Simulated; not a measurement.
# Atomic motion in the optical modes of SiS₂

SiS₂, tetragonal, space group I4̄2d (No. 122). The arrows show how the atoms move in one of the vibrations at the zone centre; half a period later all arrows turn round. Modes computed with LDA by linear response (a plane-wave cutoff of 420 eV and 6 × 6 × 6 k-points), at the computed lattice constants.

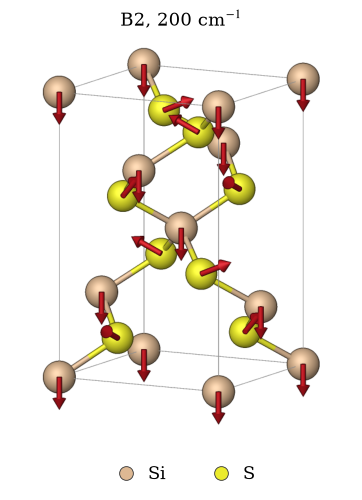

The B2 mode at 200 cm⁻¹: S has 74 % of the kinetic energy. It absorbs infrared light. For polar vibrations these are the transverse frequencies; the longitudinal partner, which the crystal's own electric field lifts, lies higher.

Measured cost: 65 s on 4 threads of Intel Xeon Platinum 8375C at 2.90GHz (Ice Lake), shared host (DFPT phonons, LDA, SiS2, 6 atoms, k-mesh 6×6×6, cutoff 420 eV).
